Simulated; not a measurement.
## Single-point calculation of Ta35TiN18 (charge −1) (part 1 of 3)

- system: Ta35TiN18 (defect cell, 54 atoms in the cell, total charge −1)
- method: DFT PBE, scalar-relativistic, plane waves, PAW, spin-polarised

The structure derives from a Materials Project entry.

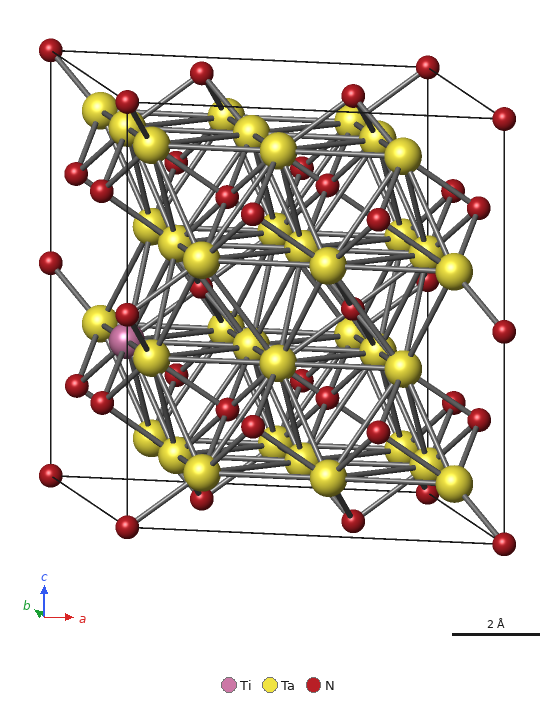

The structure as given in the input (ball-and-stick view of the cell of the calculation, seen slightly off an axis). An atom can appear more than once, as a periodic image. Near neighbours in the periodic cell (some may lie outside the picture): Ti has 3 N at 2.12 to 2.14 Å and 12 Ta at 2.99 to 3.07 Å; Ta has 3 N at 2.13 to 2.19 Å and 12 Ta at 3.00 to 3.09 Å; Ta has 3 N at 2.13 to 2.18 Å, 11 Ta at 2.99 to 3.09 Å and 1 Ti at 2.99 to 3.07 Å; N has 5 Ta at 2.13 to 2.19 Å and 1 Ti at 2.12 to 2.14 Å; N has 6 Ta at 2.13 to 2.18 Å.

Input:
```yaml
crystal:
  lattice:
    - [7.944858, 4.586966, 0.0]
    - [-7.944858, 4.586966, 0.0]
    - [0.0, 0.0, 9.878365]
  atoms:
    - { symbol: Ti, position: [0.1122227535, 0.5570883588, 0.3752061893], spin: 0.2 }
    - { symbol: Ta, position: [0.1135918575, 0.5575401687, 0.8756813883] }
    - { symbol: Ta, position: [0.4463488854, 0.2240122882, 0.3761336295] }
    - { symbol: Ta, position: [0.4470924159, 0.2242848843, 0.875719211] }
    - { symbol: Ta, position: [0.7794198484, 0.890649886, 0.3756840535] }
    - { symbol: Ta, position: [0.779731525, 0.8906399325, 0.8759657264] }
    - { symbol: Ta, position: [0.1104347619, 0.2217161293, 0.3754042446] }
    - { symbol: Ta, position: [0.1100948353, 0.2210647693, 0.8758835594] }
    - { symbol: Ta, position: [0.4428172517, 0.8870630503, 0.3760759979] }
    - { symbol: Ta, position: [0.443137394, 0.8875720261, 0.8756374475] }
    - { symbol: Ta, position: [0.7781496283, 0.5553380492, 0.3763727546] }
    - { symbol: Ta, position: [0.7772146027, 0.5546570127, 0.8762880956] }
    - { symbol: Ta, position: [0.1102100865, 0.8906112826, 0.3752215652] }
    - { symbol: Ta, position: [0.1101669006, 0.8904600152, 0.8759127047] }
    - { symbol: Ta, position: [0.4428297122, 0.5575553528, 0.3759794836] }
    - { symbol: Ta, position: [0.4430867269, 0.556929559, 0.8756980114] }
    - { symbol: Ta, position: [0.7781722557, 0.2247516035, 0.3761442125] }
    - { symbol: Ta, position: [0.7772537635, 0.224199004, 0.8763251249] }
    - { symbol: Ta, position: [0.2216326014, 0.1115846117, 0.1232999308] }
    - { symbol: Ta, position: [0.2204016289, 0.1109201456, 0.6235735587] }
    - { symbol: Ta, position: [0.5538010917, 0.7777197206, 0.1231023595] }
    - { symbol: Ta, position: [0.5528735614, 0.7770813348, 0.6235292553] }
    - { symbol: Ta, position: [0.8885789584, 0.4452496814, 0.1256688159] }
    - { symbol: Ta, position: [0.886149492, 0.443727404, 0.6242514948] }
    - { symbol: Ta, position: [0.2223583051, 0.4469151809, 0.1238803133] }
    - { symbol: Ta, position: [0.2219774305, 0.4472329325, 0.6216772634] }
    - { symbol: Ta, position: [0.5574546667, 0.1142388395, 0.1238420524] }
    - { symbol: Ta, position: [0.5561172835, 0.1130604011, 0.6234173083] }
    - { symbol: Ta, position: [0.8904797567, 0.7809791494, 0.1241872272] }
    - { symbol: Ta, position: [0.8898891173, 0.7798053181, 0.6228736091] }
    - { symbol: Ta, position: [0.2225554496, 0.7772801682, 0.1238476144] }
    - { symbol: Ta, position: [0.2218824105, 0.7761326388, 0.6217907782] }
    - { symbol: Ta, position: [0.5572762324, 0.4449201042, 0.1237605194] }
    - { symbol: Ta, position: [0.5561223696, 0.4442208874, 0.6236175026] }
    - { symbol: Ta, position: [0.8904743027, 0.1112613332, 0.1240819047] }
    - { symbol: Ta, position: [0.890057428, 0.1114953814, 0.6230788447] }
    - { symbol: "N", position: [0.0019418885, 0.3363883702, 0.251664473], spin: 0.2 }
    - { symbol: "N", position: [0.000198286, 0.3340115197, 0.7497982421] }
    - { symbol: "N", position: [0.3339156894, 0.0010624334, 0.2497143639] }
    - { symbol: "N", position: [0.3329908634, 7.22764e-05, 0.7493110006] }
    - { symbol: "N", position: [0.6665206286, 0.6675222583, 0.2498249103] }
    - { symbol: "N", position: [0.6667615709, 0.667403943, 0.7496232656] }
    - { symbol: "N", position: [0.0017953072, 0.6672560624, 0.2516426487], spin: 0.2 }
    - { symbol: "N", position: [2.2742e-05, 0.6677128776, 0.7497616599] }
    - { symbol: "N", position: [0.3338124859, 0.3344282236, 0.2496848156] }
    - { symbol: "N", position: [0.3328211212, 0.334330097, 0.7492681525] }
    - { symbol: "N", position: [0.6665187689, 0.0006260162, 0.249806496] }
    - { symbol: "N", position: [0.666807488, 0.0009212071, 0.7496649188] }
    - { symbol: "N", position: [0.0003656971, 0.0009410854, 2.854e-06] }
    - { symbol: "N", position: [0.0002068974, 0.0009537393, 0.4997213411] }
    - { symbol: "N", position: [0.3332881641, 0.667439252, -0.000335819] }
    - { symbol: "N", position: [0.3308593789, 0.6662392176, 0.4978373016], spin: 0.2 }
    - { symbol: "N", position: [0.6675102102, 0.3346341575, 0.0003859174] }
    - { symbol: "N", position: [0.6663671363, 0.3339571277, 0.4999085144] }
magnetization:
  spin_polarized: true
total_charge: -1
basis:
  ecutwfc: 420
  fft_grid_basis: typed
kpoints:
  mp_grid: { grid: [3, 3, 1] }
hamiltonian:
  xc: pbe
  pseudopotentials: { kind: paw }
scf:
  occupations: { method: gaussian, width: 0.05 }
output:
  forces: true
  stress: false
  eigenvalues: true
  bader: true
  write_density: true
  volumetric_format: npy
  populations: true
```

Machine: 8 threads of AMD EPYC (Zen 5), 32 GiB of memory available, shared host.

Command:
```bash
dft run input.yaml --threads 8 --pin off --max-ram 16384MiB --backend cpu --events-out ev --progress --plain --runs-dir out
```

What the program printed:
```
Engine: dft, x86_64-unknown-linux-gnu
Pseudopotentials: kind: paw
Pseudopotential: Ti, paw, valence charge 12, recommended cutoff 420 eV (normal), Ti.paw
Pseudopotential: Ta, paw, valence charge 13, recommended cutoff 420 eV (normal), Ta.paw
Pseudopotential: N, paw, valence charge 5, recommended cutoff 420 eV (normal), N.paw
Functional definition: PBE
  parameter kappa = 0.804
  parameter beta = 0.06672455060314922
  exchange = pbe_x(kappa = kappa, mu = beta*pi^2/3)
  correlation = pbe_c(beta = beta)
Crystal: 54 atoms, lattice volume = 719.990 Å³
Basis set: ecut = 420 eV, 14121 PW (Γ), exchange–correlation on 128×128×144 points (8 copies of the dense FFT grid, shifted against one another)
Bands: 336, of which v1, the nominal top of the filled ones, is band 279 counted from 1 (278 counted from 0)
Symmetry: 1 space group operations
Space group: P1 (ITA 1), of the structure as read, at distance tolerance 9.0e-5 Å
Magnetic group: BNS 1.1 (UNI 1), of the structure as read, at distance tolerance 9.0e-5 Å
k-points: 5 of 9 (time reversal used)
Non-local potential: Ti, projectors of the file, l = 0: 3, l = 1: 2, l = 2: 3, l = 3: 1
Non-local potential: Ta, projectors of the file, l = 0: 3, l = 1: 2, l = 2: 2, l = 3: 1
Non-local potential: N, projectors of the file, l = 0: 2, l = 1: 2, l = 2: 1
PAW form: soft (Blöchl's): semilocal exchange-correlation on the pseudo side does not see the compensation charge
PAW one-centre angular grid: Ti, 590 points (default); XC on 64 Gauss nodes
PAW one-centre angular grid: Ta, 590 points (default); XC on 64 Gauss nodes
PAW one-centre angular grid: N, 110 points (default); XC on 64 Gauss nodes
Initial density: superposition of atomic densities (chi_scale 0.1, normalization cell, long waves kept (reshape's long-wave potential 0.05 eV rms))
Starting moments: Σ|m| = 0.8 μB on 4 of 54 sites
Initial wavefunctions: pseudopotential atomic-orbital guess
Functional: x = pbe(κ = 0.804, μ = 0.2195149727645171), c = pbe(β = 0.06672455060314922)
SCF iter   1: F=—  HF=-357066.547170 eV  |F-HF|=—  |Δ(HF+E_count)|=         —  Δρ=2.53e-2 (↑2.53e-2 ↓2.31e-2)  dr2=2.50e1  dr2_m=6.77e-2  M=0.051 μB ∫|m|=0.130 μB  β_m=0.30  ethr=3.10e-3  ⟨swp⟩=5.0  Hψ=12856  notcnv=0  defer=119
Mixer restart at iter 1: flushing history
preconditioner: auto → Kerker (q_TF=auto, 2.615 Å⁻¹)  [metal: Δε(μ)=0.003 eV  Ē_g=7.888 eV  σ=0.050 eV  W_gap=0.04  n_scr=212 (ndim 8)  ℏωp=22.7 eV  f_vac=0.000  D(μ)=35.38/eV (n_scr^D=326)]
spin=Collinear: Kerker preconditioning applied to the charge; magnetization (m = ρ↑ − ρ↓) channel mixes plain (no charge-response kernel on spin).
SCF iter   2: F=—  HF=-357066.521824 eV  |F-HF|=—  |Δ(HF+E_count)|=   2.53e-2  Δρ=1.83e-2 (↑1.83e-2 ↓1.75e-2)  dr2=1.35e1  dr2_m=3.60e-2  M=0.042 μB ∫|m|=0.102 μB  β_m=0.65  ethr=3.10e-3  ⟨swp⟩=2.0  Hψ=3971  notcnv=0  defer=397
SCF iter   3: F=—  HF=-357071.148888 eV  |F-HF|=—  |Δ(HF+E_count)|=    4.63e0  Δρ=4.43e-3 (↑4.34e-3 ↓4.43e-3)  dr2=1.37e0  dr2_m=4.11e-4  M=0.005 μB ∫|m|=0.020 μB  β_m=0.76  ethr=2.42e-3  ⟨swp⟩=2.9  Hψ=4222  notcnv=0  defer=452
SCF iter   4: F=—  HF=-357070.892427 eV  |F-HF|=—  |Δ(HF+E_count)|=   2.56e-1  Δρ=1.73e-3 (↑1.73e-3 ↓1.73e-3)  dr2=1.64e-1  dr2_m=1.23e-5  M=0.000 μB ∫|m|=0.006 μB  β_m=0.84  ethr=2.46e-4  ⟨swp⟩=3.4  Hψ=4784  notcnv=0  defer=460
SCF iter   5: F=—  HF=-357070.897388 eV  |F-HF|=—  |Δ(HF+E_count)|=   4.96e-3  Δρ=7.53e-4 (↑7.39e-4 ↓7.53e-4)  dr2=2.50e-2  dr2_m=2.60e-6  M=-0.000 μB ∫|m|=0.002 μB  β_m=0.83  ethr=2.94e-5  ⟨swp⟩=2.0  Hψ=5910  notcnv=0  defer=460
SCF iter   6: F=—  HF=-357070.904297 eV  |F-HF|=—  |Δ(HF+E_count)|=   6.91e-3  Δρ=3.29e-4 (↑3.23e-4 ↓3.29e-4)  dr2=5.76e-3  dr2_m=4.55e-7  M=0.000 μB ∫|m|=0.001 μB  β_m=0.91  ethr=4.48e-6  ⟨swp⟩=2.0  Hψ=5802  notcnv=0  defer=460
SCF iter   7: F=—  HF=-357070.904242 eV  |F-HF|=—  |Δ(HF+E_count)|=   5.54e-5  Δρ=1.20e-4 (↑1.19e-4 ↓1.20e-4)  dr2=6.74e-4  dr2_m=3.39e-8  M=0.000 μB ∫|m|=0.000 μB  β_m=0.91  ethr=1.03e-6  ⟨swp⟩=2.0  Hψ=4738  notcnv=0  defer=460
SCF iter   8: F=—  HF=-357070.904449 eV  |F-HF|=—  |Δ(HF+E_count)|=   2.07e-4  Δρ=5.99e-5 (↑5.99e-5 ↓5.94e-5)  dr2=1.80e-4  dr2_m=1.22e-8  M=0.000 μB ∫|m|=0.000 μB  β_m=0.96  ethr=1.21e-7  ⟨swp⟩=2.0  Hψ=5802  notcnv=0  defer=460
SCF iter   9: F=—  HF=-357070.904464 eV  |F-HF|=—  |Δ(HF+E_count)|=   1.52e-5  Δρ=1.90e-5 (↑1.90e-5 ↓1.89e-5)  dr2=1.73e-5  dr2_m=6.61e-10  M=0.000 μB ∫|m|=0.000 μB  β_m=0.95  ethr=3.23e-8  ⟨swp⟩=2.0  Hψ=5808  notcnv=0  defer=460
SCF iter  10: F=—  HF=-357070.904473 eV  |F-HF|=—  |Δ(HF+E_count)|=   9.32e-6  Δρ=7.00e-6 (↑7.00e-6 ↓6.98e-6)  dr2=1.99e-6  dr2_m=2.14e-11  M=0.000 μB ∫|m|=0.000 μB  β_m=0.92  ethr=3.09e-9  ⟨swp⟩=2.0  Hψ=5802  notcnv=0  defer=460
SCF iter  11: F=—  HF=-357070.904474 eV  |F-HF|=—  |Δ(HF+E_count)|=   2.32e-7  Δρ=1.87e-6 (↑1.87e-6 ↓1.86e-6)  dr2=1.89e-7  dr2_m=5.34e-12  M=0.000 μB ∫|m|=0.000 μB  β_m=0.92  ethr=3.56e-10  ⟨swp⟩=2.0  Hψ=4708  notcnv=0  defer=460
SCF iter  12: F=—  HF=-357070.904474 eV  |F-HF|=—  |Δ(HF+E_count)|=   3.11e-8  Δρ=5.02e-7 (↑5.01e-7 ↓5.02e-7)  dr2=2.00e-8  dr2_m=7.04e-13  M=0.000 μB ∫|m|=0.000 μB  β_m=0.96  ethr=3.40e-11  ⟨swp⟩=2.0  Hψ=4728  notcnv=0  defer=460
SCF iter  13: F=-357070.904474 eV  HF=-357070.904474 eV  |F-HF|=2.15e-9  |Δ(HF+E_count)|=   1.16e-9  Δρ=2.10e-7 (↑2.10e-7 ↓2.09e-7)  dr2=2.54e-9  dr2_m=8.84e-14  M=0.000 μB ∫|m|=0.000 μB  ethr=3.59e-12  ⟨swp⟩=10.6  Hψ=13280  notcnv=0
SCF 1 converged in 13 iterations: F = -357070.904474 eV  dr2 = 2.54e-9
  greatest PAW one-centre occupation: 0.999 electrons in one spin orbital (limit 2), on the Ta atom at site 12 (counted from 0), in its partial waves of l = 0
```

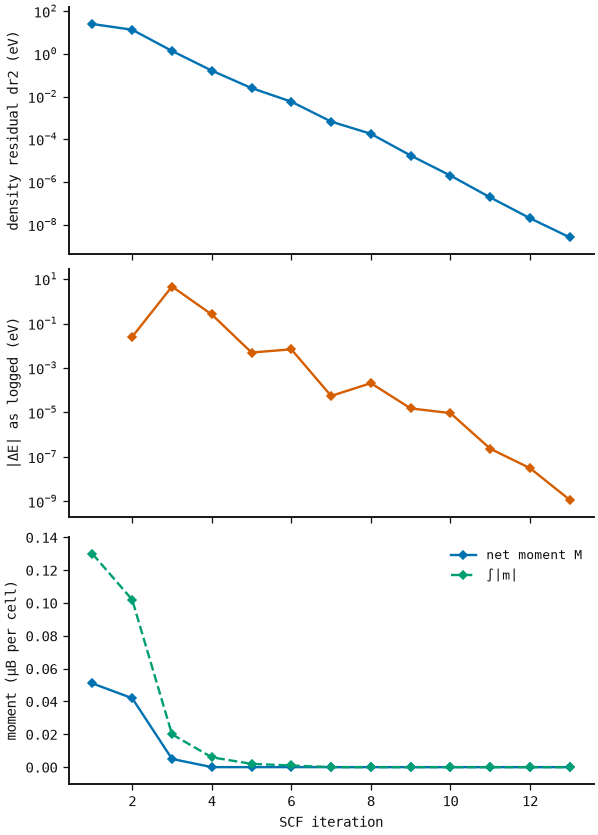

Convergence of the self-consistent field: density residual dr2, size of the energy change and magnetic moment against the SCF iteration. The residual falls at every step. The net moment stays at 0.0 μB per cell, and ∫|m| falls to zero.

```
WARN: the starting moments were not kept: the SCF closed with an absolute magnetisation of 1.0e-6 μB, where they sum to 0.8 μB in size (4 sites). That is at most 0.1 of that sum. Measured as dr2_m measures the in/out step, that magnetisation stands 1.7e-14 eV from none, at or under the dr2_threshold of 1.0e-7 eV: it is no larger than a step whose dr2_m would equal this threshold. The system may hold no moment; this SCF shows only that its start led to no more than that. To try another start: raise the starting moments (crystal.atoms[].spin, magnetization.per_species, magnetization.initial_magnetization, or on a non-collinear deck that types none of these the spinor_matrix: blocks that start its atoms; where the total moment is fixed, keep their sum and leave initial_magnetization as it is; typed ones take the place of any that the run laid by itself, positive ones on a crystal's lanthanoids without a Hubbard term where scf.initial_density.shell_occupations: [] is typed) or, if the notice of its spin-set hold's release reads "site moments contracting" or "site moments show no strong build", lengthen the hold (scf.mixing.spin_hold: { on: { confirm: 4 } }). Each may lead to a state that holds a moment. A second SCF, from the converged charge density, with the starting moments and any scf.initial_density.shell_occupations laid on it anew, would have followed, and was not run: the deck does not ask for one (magnetization.retry_lost_moments is false, the default). To let it run, set magnetization.retry_lost_moments: true and run the deck again, where that key's refused combinations let it; where memory then withholds it, that run's warning says so.
SCF converged after 13 iterations
Magnetization: 0.0000 μB (279.0000 up, 279.0000 down)
Absolute magnetization: 0.0000 μB (∫|ρ↑−ρ↓|, with the PAW one-centre terms)
Spin contamination: 0.0000 ħ² per cell (⟨S²⟩ above its minimum at these occupations)
Per-site moments (μB) at R_I (Å): [(1.3103195886320343e-8, 0.8735633341696152), (-1.4093368085542141e-8, 0.8795659565070117), (1.0471697946597545e-8, 0.8799440025247478), (-1.0677514854343808e-8, 0.883102832502292), (6.912504896833859e-10, 0.8826216817673956), (-1.3766136129274694e-8, 0.8822105573072836), (-1.2621193532172827e-8, 0.8832090165268014), (1.196994769545689e-9, 0.8810329201757622), (-5.048200255686981e-10, 0.877462627062281), (6.612043990475084e-10, 0.8808403393363655), (-2.6300900527571373e-9, 0.8830609682996932), (6.035984765120148e-9, 0.8807119960561305), (-1.0868057624304808e-8, 0.8825183004980941), (1.1037388966915654e-9, 0.8813904320446391), (8.606631921520025e-11, 0.8772292464657437), (3.097413666076477e-9, 0.8811705594738927), (-7.603534565561429e-9, 0.8826000552834962), (2.3872568846562808e-9, 0.8810438380824128), (6.614847071741805e-9, 0.8821900600856161), (-3.343987604919225e-9, 0.8805986657036545), (9.172037719426601e-9, 0.880488412397783), (-6.815246735898617e-10, 0.8897856744372831), (1.9118933901081262e-8, 0.8862925068276214), (-1.4073710028451816e-8, 0.880640536906237), (-5.341215445271885e-9, 0.8823366900040575), (1.2835717050710179e-8, 0.8773840413418714), (-2.2365850119057202e-9, 0.8802140615409049), (-7.348749055407645e-9, 0.8816856053331307), (-9.214622106627065e-9, 0.8807504354444811), (7.243186813484812e-9, 0.8815354065709754), (-4.19981846697314e-9, 0.8823912990273646), (6.130817477045541e-9, 0.8772845350860953), (-7.570313434303645e-9, 0.8803592608676682), (-7.31302846076603e-9, 0.8811074228828832), (-7.941975080787694e-9, 0.8811743305052931), (5.490855998029455e-9, 0.8807804142542013), (4.69949936296774e-8, 0.8812326298436273), (2.173666683256933e-9, 0.892948713617212), (-2.4119375583342826e-9, 0.8936067312123113), (4.364304242346789e-10, 0.892980535490995), (-1.1004926195087175e-9, 0.8922686653864361), (-2.377399126575133e-10, 0.8936619633642412), (4.636120477588068e-8, 0.8810015591979409), (1.4604656647614895e-9, 0.8928386318141504), (-1.0078243664992374e-9, 0.8935158632552702), (6.424627888813716e-11, 0.8930943121956461), (-7.359753855595926e-10, 0.8922422288216291), (1.7683982450848042e-9, 0.8932776983844983), (3.185314336496483e-9, 0.8807504354444811), (6.619656421320683e-10, 0.8805986657036545), (3.986095409335272e-9, 0.8795659565070117), (5.504853279008954e-8, 0.8735633341696152), (3.0151412476982016e-9, 0.8802140615409049), (4.3250526952340096e-9, 0.8799440025247478)]
Free energy (F): -357070.904474 eV
Harris-Foulkes:  -357070.904474 eV  (|F-HF|=2.15e-9)
Internal energy: -357070.884176 eV  (E = F + TS)
E sigma→0 (E₀):  -357070.894325 eV
Entropy (-TS):   -0.020297 eV (-0.376 meV/atom)
Fermi energy:    19.655499 eV
--- Per-component energies (eV) ---
  E_band       = -3070.197029
  E_kinetic    = 15524.050136
  E_local      = -22167.171110  (includes V_loc(G=0)·N_el)
  E_nonlocal   = 1329.589008
  E_hartree    = 7713.178290
  E_xc         = -8867.736643
  E_vxc        = -8696.239782  (∫ρ·V_xc dr)
  E_paw        = -297231.581995  (= ΣΔE_a)
  E_vpaw       = -4486.789912  (= ΣTr[D̂ρ^β])
  E_aug_tail   = 0.007529  (compensation charges beyond the density's cutoff)
  E_ewald      = -53371.219390
  E_smearing   = -0.020297  (= −TS)
  E_closure    = 0.000000  (closes the sum)
  E_deformation_potential = -27.234301  (in the stress; not in F)
  Σ components = -357070.904474   (vs F -357070.904474, Δ=0.00e0)
```

Cost: the run behind this (54 atoms in its input) took 2.1 min on 8 threads of AMD EPYC 9R45 (Zen 5). The machine was shared, and the program was a development build.
